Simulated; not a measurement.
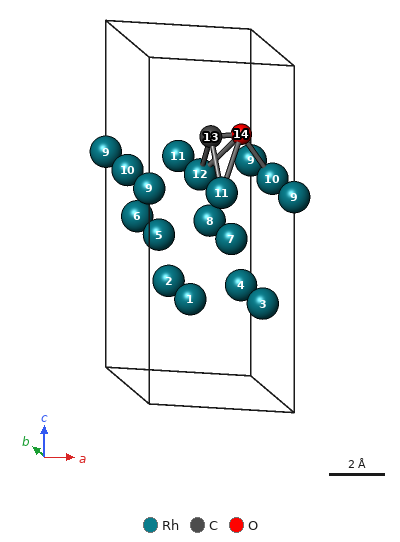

Fig. 1: The structure (ball-and-stick view of the cell of the calculation, with the vacuum cut short, seen slightly off an axis; bonded neighbours outside the cell are drawn too; atoms are numbered from 1 in the order of the input).

## Rh₁₂CO: single-point calculation (part 1 of 2)

- system: Rh₁₂CO (slab, 14 atoms in the cell)
- method: DFT PBE, scalar-relativistic, plane waves, PAW, no spin polarisation

The structure derives from an entry of the Crystallography Open Database. Figures and captions count atoms from 1; the log counts them from 0 in places.

Input:
```yaml
crystal:
  lattice:
    - [5.4163401145, 0.0, 0.0]
    - [-2.7081700572, 4.6906881347, 0.0]
    - [0.0, 0.0, 22.2964585464]
  atoms:
    - { symbol: Rh, position: [0.3333333333, 0.1666666667, 0.1794006879] }
    - { symbol: Rh, position: [0.3333333333, 0.6666666667, 0.1794006879] }
    - { symbol: Rh, position: [0.8333333333, 0.1666666667, 0.1794006879] }
    - { symbol: Rh, position: [0.8333333333, 0.6666666667, 0.1794006879] }
    - { symbol: Rh, position: [0.1666666667, 0.3333333333, 0.2757740067] }
    - { symbol: Rh, position: [0.1666666667, 0.8333333333, 0.2757740067] }
    - { symbol: Rh, position: [0.6666666667, 0.3333333333, 0.2757740067] }
    - { symbol: Rh, position: [0.6666666667, 0.8333333333, 0.2757740067] }
    - { symbol: Rh, position: [0.0, 0.0, 0.3720975925] }
    - { symbol: Rh, position: [0.0, 0.5, 0.3720975925] }
    - { symbol: Rh, position: [0.5, 0.0, 0.3720975925] }
    - { symbol: Rh, position: [0.5, 0.5, 0.3720975925] }
    - { symbol: C, position: [0.5, 0.25, 0.4514823969] }
    - { symbol: O, position: [0.7472984702, 0.3736464673, 0.4514823969] }
basis:
  ecutwfc: 420
kpoints:
  mp_grid: { grid: [6, 6, 1] }
hamiltonian:
  xc: pbe
scf:
  occupations: { method: gaussian, width: 0.1 }
output:
  forces: true
  eigenvalues: true
  write_density: true
  write_potential: true
  elf: true
  volumetric_format: npy
efield:
  axis: 3
  dipole_correction: true
  ramp_width: 0.04
```

Machine: 4 threads of Intel Xeon (Granite Rapids), 192 GiB of memory available, shared host.

Command:
```bash
dft run input.yaml --threads 4 --pin off --max-ram 12288MiB --backend cpu --events-out ev --progress --plain --runs-dir out
```

Output:
```
Warning: the atoms were moved onto the symmetric positions of the space group found under crystal.symmetry.tolerance 1.0e-5 (fractional; no operation is sought that the atoms, as they stand in a round, miss by more than twice it, and no atom is moved by as much as it), and the run uses the moved positions. Before a round's move an operation carried an atom to 2.78e-5 Å from where it should land, the largest such distance. Atom 13 (counting from 0) moved farthest, by 1.50e-5 Å; the longest move in fractions of the cell, of whichever atom, is 0.27 of the tolerance, in 1 round. To run the atoms as typed, lower crystal.symmetry.tolerance until the operations that they miss are no longer found, or set crystal.symmetry.detect: false (a key that needs symmetry detection or time reversal refuses this as the deck is read). The positions used, in the order of the run's atom list: position: [0.3333333333, 0.1666666666499999, 0.1794006879]; position: [0.3333333333, 0.6666666666499999, 0.1794006879]; position: [0.8333333333, 0.1666666666499999, 0.1794006879]; position: [0.8333333333, 0.6666666666499999, 0.1794006879]; position: [0.1666666667, 0.33333333334999987, 0.2757740067]; position: [0.1666666667, 0.8333333333499999, 0.2757740067]; position: [0.6666666667, 0.3333333333499999, 0.2757740067]; position: [0.6666666667, 0.8333333333499999, 0.2757740067]; position: [0.0, -7.533656616667557e-17, 0.3720975925]; position: [0.0, 0.49999999999999994, 0.3720975925]; position: [0.5, -7.533656616667557e-17, 0.3720975925]; position: [0.5, 0.5, 0.3720975925]; position: [0.5, 0.24999999999999997, 0.4514823969]; position: [0.7472984702, 0.3736492350999999, 0.4514823969]; The lattice was moved too: crystal.lattice keeps the space group found at crystal.symmetry.tolerance 1.0e-5 only nearly: the operation that it misses by the most changes a squared length by the fraction 1.30e-11. The run uses the lattice that is a stretch of the typed one, with no rotation, onto the one that keeps every operation to a double's rounding (on a very oblique basis the stretch itself rounds by more); the deck's lattice vector that moved farthest moved by 1.76e-11 Å. To run the lattice as typed, set crystal.symmetry.detect: false, as for the atoms. crystal.lattice made exact, in Å and degrees: [[5.416340114515221, -8.788268119841539e-12, 0.0], [-2.7081700572152214, 4.690688134691212, 0.0], [0.0, 0.0, 22.2964585464]]. Pasted over the deck's crystal.lattice, beside positions in fractional coordinates, it runs the same cell (given as lengths and angles, that cell in the form's own orientation, a rigid turn of the misfit's size from the one run here, for which a checkpoint.post_process_only pass over this run's state can be refused: where this run relaxes nothing, give such a pass this deck's own crystal.lattice, as typed; behind a relaxation, as crystal.lattice, the state's own cell, identity.cell in its checkpoint.json), and a matrix so pasted ends this notice, except on a very skew basis of the lattice, where the rounding of the pasted numbers themselves can read as a misfit: the cell is then moved again, and that move is told again. The lattice as run is in this notice's lattice.as_run_ang field (Run.prep()["deck_notices"] in Python, the deck_notice line of an events file, deck_notices of dft run --dry-run=json, or deck_notices in record.json in the deck's checkpoint.write directory).
Engine: dft, x86_64-unknown-linux-gnu
Pseudopotentials: kind: paw
Pseudopotential: Rh, paw, valence charge 17, recommended cutoff 420 eV (normal), Rh.paw
Pseudopotential: C, paw, valence charge 4, recommended cutoff 420 eV (normal), C.paw
Pseudopotential: O, paw, valence charge 6, recommended cutoff 420 eV (normal), O.paw
Functional definition: PBE
  parameter kappa = 0.804
  parameter beta = 0.06672455060314922
  exchange = pbe_x(kappa = kappa, mu = beta*pi^2/3)
  correlation = pbe_c(beta = beta)
Crystal: 14 atoms, lattice volume = 566.472 Å³
Basis set: ecut = 420 eV, 11049 PW (Γ), exchange–correlation on 80×80×300 points (8 copies of the dense FFT grid, shifted against one another)
Bands: 129, of which v1, the nominal top of the filled ones, is band 107 counted from 1 (106 counted from 0)
Symmetry: 2 space group operations
Space group: Cm (ITA 8), of the structure as read, at distance tolerance 8.3e-5 Å
k-points: 13 of 36 (time reversal used)
Non-local potential: Rh, projectors of the file, l = 0: 3, l = 1: 2, l = 2: 2, l = 3: 1
Non-local potential: C, projectors of the file, l = 0: 2, l = 1: 2, l = 2: 1
Non-local potential: O, projectors of the file, l = 0: 2, l = 1: 2, l = 2: 1
PAW form: soft (Blöchl's): semilocal exchange-correlation on the pseudo side does not see the compensation charge
PAW one-centre angular grid: Rh, 590 points (default); XC on 64 Gauss nodes
PAW one-centre angular grid: C, 110 points (default); XC on 64 Gauss nodes
PAW one-centre angular grid: O, 110 points (default); XC on 64 Gauss nodes
Initial density: superposition of atomic densities (neutral atoms: chi_scale 0, normalization atom), corrected by the library's trained network
Initial wavefunctions: pseudopotential atomic-orbital guess
Functional: x = pbe(κ = 0.804, μ = 0.2195149727645171), c = pbe(β = 0.06672455060314922)
SCF iter   1: F=—  HF=-77644.470846 eV  |F-HF|=—  |Δ(HF+E_count)|=         —  Δρ=1.44e-2  dr2=8.40e0  ethr=1.77e-3  p=0.024 e·Å  D=7.60e-3 V/Å  ΔV_dip=-0.17 eV  dr2_dipole=2.23e0  V_vac-E_F(+/−)=4.80/4.97 eV  ⟨swp⟩=8.3  Hψ=7173  notcnv=0  defer=21
efield: sawtooth ramp at fractional position 0.7954 (placed from the atoms, in the widest stretch of the axis that holds none; the zero of the levels goes with the place), width 0.0400; the density the first Hamiltonian is built on has a dipole p = 0.024 e·Å; the dipole correction subtracts the counter field D = 7.60e-3 V/Å, which shifts the + side's vacuum level by -0.17 eV against the − side's; the planar-averaged density in the ramp window peaks in size at 1.5e-5 e/Å³
preconditioner: auto → LDOS  [metal: Δε(μ)=0.027 eV  Ē_g=5.916 eV  σ=0.100 eV  W_gap=0.15  n_scr=94 (ndim 8)  ℏωp=16.9 eV  f_vac=0.619  D(μ)=18.62/eV (n_scr^D=136)  β→1.0]
SCF iter   2: F=—  HF=-77644.350352 eV  |F-HF|=—  |Δ(HF+E_count)|=   1.20e-1  Δρ=7.56e-3  dr2=1.41e0  ethr=1.77e-3  p=0.007 e·Å  D=2.14e-3 V/Å  ΔV_dip=-0.05 eV  dr2_dipole=3.12e-1  V_vac-E_F(+/−)=5.00/5.04 eV  ⟨swp⟩=1.9  Hψ=1986  notcnv=0  defer=102
SCF iter   3: F=—  HF=-77644.341115 eV  |F-HF|=—  |Δ(HF+E_count)|=   9.24e-3  Δρ=2.88e-3  dr2=2.01e-1  ethr=6.57e-4  p=0.007 e·Å  D=2.09e-3 V/Å  ΔV_dip=-0.05 eV  dr2_dipole=4.25e-2  V_vac-E_F(+/−)=4.97/5.02 eV  ⟨swp⟩=1.9  Hψ=1600  notcnv=0  defer=115
SCF iter   4: F=—  HF=-77644.336813 eV  |F-HF|=—  |Δ(HF+E_count)|=   4.30e-3  Δρ=7.92e-4  dr2=6.30e-3  ethr=9.37e-5  p=0.007 e·Å  D=2.10e-3 V/Å  ΔV_dip=-0.05 eV  dr2_dipole=3.11e-4  V_vac-E_F(+/−)=4.97/5.02 eV  ⟨swp⟩=2.0  Hψ=2146  notcnv=0  defer=115
SCF iter   5: F=—  HF=-77644.336281 eV  |F-HF|=—  |Δ(HF+E_count)|=   5.33e-4  Δρ=2.54e-4  dr2=6.40e-4  ethr=2.95e-6  p=0.005 e·Å  D=1.72e-3 V/Å  ΔV_dip=-0.04 eV  dr2_dipole=2.46e-5  V_vac-E_F(+/−)=4.97/5.01 eV  ⟨swp⟩=2.0  Hψ=2329  notcnv=0  defer=115
SCF iter   6: F=—  HF=-77644.336409 eV  |F-HF|=—  |Δ(HF+E_count)|=   1.28e-4  Δρ=1.04e-4  dr2=2.11e-4  ethr=2.99e-7  p=0.005 e·Å  D=1.47e-3 V/Å  ΔV_dip=-0.03 eV  dr2_dipole=2.87e-5  V_vac-E_F(+/−)=4.97/5.00 eV  ⟨swp⟩=2.0  Hψ=2340  notcnv=0  defer=115
SCF iter   7: F=—  HF=-77644.336438 eV  |F-HF|=—  |Δ(HF+E_count)|=   2.96e-5  Δρ=4.92e-5  dr2=4.07e-5  ethr=9.86e-8  p=0.004 e·Å  D=1.36e-3 V/Å  ΔV_dip=-0.03 eV  dr2_dipole=5.44e-6  V_vac-E_F(+/−)=4.97/5.00 eV  ⟨swp⟩=2.0  Hψ=2030  notcnv=0  defer=115
SCF iter   8: F=—  HF=-77644.337005 eV  |F-HF|=—  |Δ(HF+E_count)|=   5.66e-4  Δρ=1.62e-5  dr2=2.11e-6  ethr=1.90e-8  p=0.004 e·Å  D=1.28e-3 V/Å  ΔV_dip=-0.03 eV  dr2_dipole=6.87e-8  V_vac-E_F(+/−)=4.97/5.00 eV  ⟨swp⟩=2.0  Hψ=2095  notcnv=0  defer=102
SCF iter   9: F=—  HF=-77644.337009 eV  |F-HF|=—  |Δ(HF+E_count)|=   4.71e-6  Δρ=5.14e-6  dr2=1.91e-7  ethr=9.87e-10  p=0.004 e·Å  D=1.24e-3 V/Å  ΔV_dip=-0.03 eV  dr2_dipole=1.87e-9  V_vac-E_F(+/−)=4.97/5.00 eV  ⟨swp⟩=2.1  Hψ=2329  notcnv=0  defer=102
SCF iter  10: F=-77644.337010 eV  HF=-77644.337010 eV  |F-HF|=2.94e-7  |Δ(HF+E_count)|=   5.74e-7  Δρ=2.21e-6  dr2=3.69e-8  ethr=4.67e-11  p=0.004 e·Å  D=1.23e-3 V/Å  ΔV_dip=-0.03 eV  dr2_dipole=1.35e-10  V_vac-E_F(+/−)=4.97/5.00 eV  ⟨swp⟩=22.5  Hψ=14090  notcnv=0
SCF 1 converged in 10 iterations: F = -77644.337010 eV  dr2 = 3.69e-8
  greatest PAW one-centre occupation: 1.000 electrons in one spin orbital (limit 2), on the Rh atom at site 5 (counted from 0), in its partial waves of l = 0
```

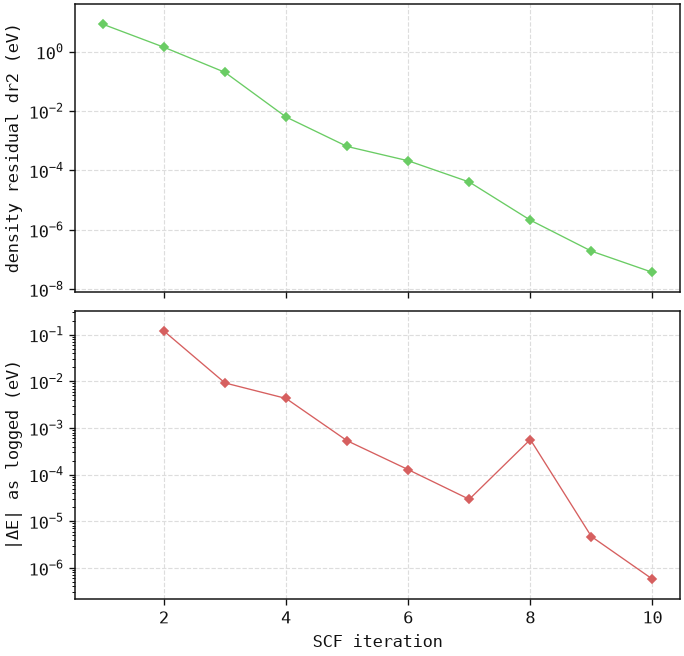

Fig. 2: Convergence of the self-consistent field: density residual dr2 and size of the energy change against the SCF iteration. The residual falls at every step.

```
WARN: The output density's exchange-correlation potential varies sharply where the density is thin. Do not read a vacuum level from v_tot or v_xc, or from such a field of the output density. On a cell that repeats whose density bears no net charge and no dipole along the vacuum's axis use v_es (v_loc + v_h of the components); under efield.dipole_correction with no amplitude use v_es + v_field, which holds any external_charges[].barrier, or the levels of the report's work_function block, which leave it out; under a non-zero efield.amplitude the vacuum is tilted and has no level; on a cell that repeats and bears such a dipole with no correction it is tilted too, and efield.dipole_correction with no amplitude gives each side of its ramp a level where efield: is served; in a cell that repeats whose density bears a net charge (total_charge, or a fill off its count) it is curved and has none; of a slab under crystal.periodic whose density bears no net charge use v_es, which has a level on each side, short of where the two are joined; of another it falls or rises all the way out and has none; of a slab beside external_charges read slab_vacuum_level instead, which it has where they leave it neutral. The grid or the basis barely resolves most such structure, and the values can differ between equally converged runs; as a rule a tighter scf.convergence.dr2_threshold does not remove it. Where the density itself ripples (under the LDA too) a higher basis.ecutwfc lessens it. The files hold the spikes' plane waves up to the density's cutoff. Files: v_tot_of_output_density and the like, and their columns of v_z.tsv (output.write_potential); v_xc_of_output_density and the like, and their columns of v_comp_z.tsv (output.write_potential_components). Measured: with its Gaussian average of σ = 0.25 Å subtracted twice, the exchange-correlation potential is over 0.1 eV at 47 of the grid points where the equally averaged density (valence and model cores) is under 1e-3 e/Å³, and 0.212 eV at the most among them, at an averaged density of 9.4e-4 e/Å³. The input density's (outcome.potential() and, of a run that writes arrays, v_tot and v_xc) is over 0.1 eV, so measured, at 1876 points of its own thin density, 0.209 eV at the most. See output.write_potential in the manual, Limitations
SCF converged after 10 iterations
Free energy (F): -77644.337010 eV
Harris-Foulkes:  -77644.337010 eV  (|F-HF|=2.94e-7)
Internal energy: -77644.228630 eV  (E = F + TS)
E sigma→0 (E₀):  -77644.282820 eV
Entropy (-TS):   -0.108380 eV (-7.741 meV/atom)
Fermi energy:    3.381556 eV
Dipole field:    D = 0.001221 V/Å  (p = 0.003822 e·Å, saw-weighted, corrected)
Work function:   Φ+ = 4.9694 eV   Φ− = 4.9966 eV
Levels:          The Fermi level and band energies are counted from a zero that moves with the ramp; work functions are not
--- Per-component energies (eV) ---
  E_band       = -4921.868074
  E_kinetic    = 7133.679912
  E_local      = -317034.910610  (includes V_loc(G=0)·N_el)
  E_nonlocal   = 4345.981148
  E_hartree    = 153708.505019
  E_xc         = -2772.970036
  E_vxc        = -3480.226198  (∫ρ·V_xc dr)
  E_paw        = -43305.404555  (= ΣΔE_a)
  E_vpaw       = -3303.615724  (= ΣTr[D̂ρ^β])
  E_aug_tail   = 0.012738  (compensation charges beyond the density's cutoff)
  E_efield     = 0.000002  (sawtooth field / dipole correction)
  E_vefield    = 0.183328  (∫n·V_field dr)
  E_ewald      = 120280.877750
  E_smearing   = -0.108380  (= −TS)
  E_closure    = -0.000000  (closes the sum)
  Σ components = -77644.337010   (vs F -77644.337010, Δ=0.00e0)
--- Forces (eV/Å), atoms counted from 1 ---
  atom   1  Rh     0.03071074     0.01773086    -0.08029429
  atom   2  Rh     0.02453909     0.01416765     0.03707286
  atom   3  Rh     0.02371290     0.06732638    -0.05629366
  atom   4  Rh     0.07016281    -0.01312722    -0.05629366
  atom   5  Rh    -0.03617722     0.13890756    -0.02440499
  atom   6  Rh     0.10220886    -0.10078417    -0.02440499
  atom   7  Rh     0.01588862     0.00917330    -0.29181314
  atom   8  Rh     0.07238942     0.04179405    -0.24880286
  atom   9  Rh     0.00202219     0.00116751    -0.26377667
  atom  10  Rh     0.33376979     0.19270208    -0.40206999
  atom  11  Rh    -0.51953443    -0.56594161     0.07879899
  atom  12  Rh    -0.74988703    -0.16695921     0.07879899
  atom  13  C     -3.20790726    -1.85208612    -1.33936170
  atom  14  O      3.83812340     2.21594158     2.59282039
  max |Σ_I F_I| component: 2.47e-5 eV/Å
```

The PBE single point behind this (14 atoms in its input) took 20 s (wall time) on 4 threads of Intel Xeon 6975P-C (Granite Rapids). The machine was shared, so the time is rough. The program was a development build.
